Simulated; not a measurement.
# AlH₃ (singlet): inputs that go wrong at distance Al1–H3 = 2.544 Å

3 inputs are run for AlH₃ (singlet) as typed; the log has to tell whether the result can be used and what must change.

Method: the settings change from run to run; program: unnamed code, Gaussian basis.

21 further runs of the same task are left out: 9 for a known fault of the program, 9 that didn't finish, 3 set aside as unsound or not needed.

### Step 1. The geometry

The geometry derives from a PBE0/def2-TZVP stationary point (not a proven minimum). One bond is set to the value named and the two fragments are kept rigid.

4 atoms, charge 0, spin multiplicity 1.

Atoms are counted from 1 here; the program's logs count them from 0.

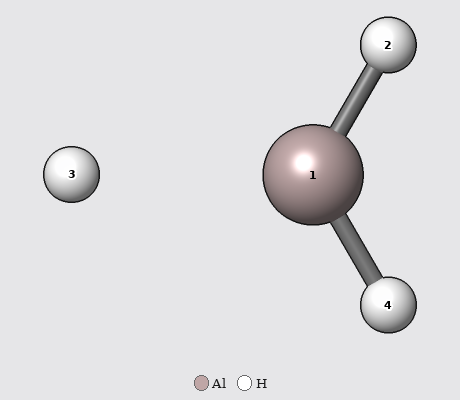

The geometry (aluminium light grey, hydrogen white); atoms are numbered from 1 in the order of the file.

### Step 2. Input 1

The input, in.yaml:

```yaml
crystal:
  periodic: [false, false, false]
  atoms:
    - {symbol: Al, position_ang: [0.016357, -0.027720, 0.000057]}
    - {symbol: H, position_ang: [1.602133, -0.012669, -0.000026]}
    - {symbol: H, position_ang: [-1.276496, 2.163272, -0.004419]}
    - {symbol: H, position_ang: [-0.763496, -1.408565, 0.002930]}
basis:
  gaussian: {orbitals: cc-pVDZ}
correlation: {active_space: {ras: {orbitals: [3, 0, 25], electrons: 26, max_holes: 2, max_particles: 2}, fixed_orbitals: true}}
scf: {lower_state_search: off}
```

Command:

```sh
dft run in.yaml --threads 1 --pin off --events-out ev --progress --plain --max-ram 2393MiB
```

Standard output:

```text
Functional definition: HF
  name "HF"
  cite "Fock, Z. Phys. 61, 126 (1930) doi:10.1007/BF01340294"
  parent pbe
  exchange = exact_x
  correlation = 0
these checks for a lower state are left out or cut short: stability, starts, cluster_reference, orbital_swaps, neighbouring_geometries, increment
308 factors; integrals over basis functions are off by at most 1.1e-3 eV
mean field evaluation 1: about -6626.5147 eV, gradient 9.5e0 eV
mean field evaluation 2: about -6626.5151 eV, gradient 9.5e0 eV
mean field evaluation 4: about -6627.1539 eV, gradient 5.2e-1 eV
mean field evaluation 8: about -6627.1560 eV, gradient 3.0e-5 eV
mean field -6627.15598046 eV, -243.5434902342 hartree, gradient 6.2e-7 eV, S^2 0.000000; 0 other end points of the search recorded, 0 dependent functions left out
reference -6627.15598046 eV, -243.5434902342 hartree; 8, 8 occupied and 25, 25 virtual orbitals, 308 factors
Error: 26 electrons in 28 orbitals form no window around the highest filled level of the reference
```

Run time: 0.09 s. Hardware: 1 thread of Arm Neoverse V2, shared host.

Diagnosis: The run stopped with an error. The electron count of the restricted space is wrong. Cure: count the correlated electrons again.

### Step 3. Input 2

The input, in.yaml:

```yaml
crystal:
  periodic: [false, false, false]
  atoms:
    - {symbol: Al, position_ang: [0.016357, -0.027720, 0.000057]}
    - {symbol: H, position_ang: [1.602133, -0.012669, -0.000026]}
    - {symbol: H, position_ang: [-1.276496, 2.163272, -0.004419]}
    - {symbol: H, position_ang: [-0.763496, -1.408565, 0.002930]}
basis:
  gaussian: {orbitals: def2-mTZVP}
correlation: {active_space: {ras: {orbitals: [3, 0, 23], electrons: 7, max_holes: 2, max_particles: 2}, fixed_orbitals: true}}
```

Launched as before.

Standard output:

```text
Functional definition: HF
  name "HF"
  cite "Fock, Z. Phys. 61, 126 (1930) doi:10.1007/BF01340294"
  parent pbe
  exchange = exact_x
  correlation = 0
303 factors; integrals over basis functions are off by at most 5.4e-4 eV
mean field evaluation 1: about -6626.4568 eV, gradient 9.7e0 eV
mean field evaluation 2: about -6626.4571 eV, gradient 9.7e0 eV
mean field evaluation 4: about -6627.0833 eV, gradient 7.0e-1 eV
mean field evaluation 8: about -6627.0861 eV, gradient 4.1e-6 eV
mean field -6627.08610589 eV, -243.5409223913 hartree, gradient 1.6e-6 eV, S^2 0.000000; 0 other end points of the search recorded, 0 dependent functions left out
reference -6627.08610589 eV, -243.5409223913 hartree; 8, 8 occupied and 23, 23 virtual orbitals, 303 factors
Error: 7 electrons in 26 orbitals form no window around the highest filled level of the reference
```

Wall time 0.09 s (1 thread of Arm Neoverse V2, shared host).

Diagnosis: The run stopped with an error. The electron count of the restricted space is wrong. Fix: count the correlated electrons again.

### Step 4. Input 3

The input, in.yaml:

```yaml
crystal:
  periodic: [false, false, false]
  atoms:
    - {symbol: Al, position_ang: [0.016357, -0.027720, 0.000057]}
    - {symbol: H, position_ang: [1.602133, -0.012669, -0.000026]}
    - {symbol: H, position_ang: [-1.276496, 2.163272, -0.004419]}
    - {symbol: H, position_ang: [-0.763496, -1.408565, 0.002930]}
basis:
  gaussian: {orbitals: "6-31G*"}
magnetization: {spin_polarized: false}
hamiltonian: {pseudopotentials: {relativity: scalar}}
correlation: {method: mp2, frozen_orbitals: {Al: 0}}
scf: {lower_state_search: light}
```

Same command.

Standard output:

```text
Functional definition: HF
  name "HF"
  cite "Fock, Z. Phys. 61, 126 (1930) doi:10.1007/BF01340294"
  parent pbe
  exchange = exact_x
  correlation = 0
Error: "frozen_orbitals" has no count for H
```

Wall time 0.03 s (1 thread of Arm Neoverse V2, shared host).

**Diagnosis.** The run was refused. The frozen-orbital counts are incomplete or too large. Cure: leave frozen_orbitals out, or give each element a count that its core has.

### Step 5. Summary

```csv
input,level,ended,cause,time
1,CISD/cc-pVDZ,stopped by an error,the electron count of the restricted space is wrong,0.09 s
2,CISD/def2-mTZVP,stopped by an error,the electron count of the restricted space is wrong,0.09 s
3,MP2 on RHF/6-31G*,refused,the frozen-orbital counts are incomplete or too large,0.03 s
```

2 stopped by an error, 1 refused.
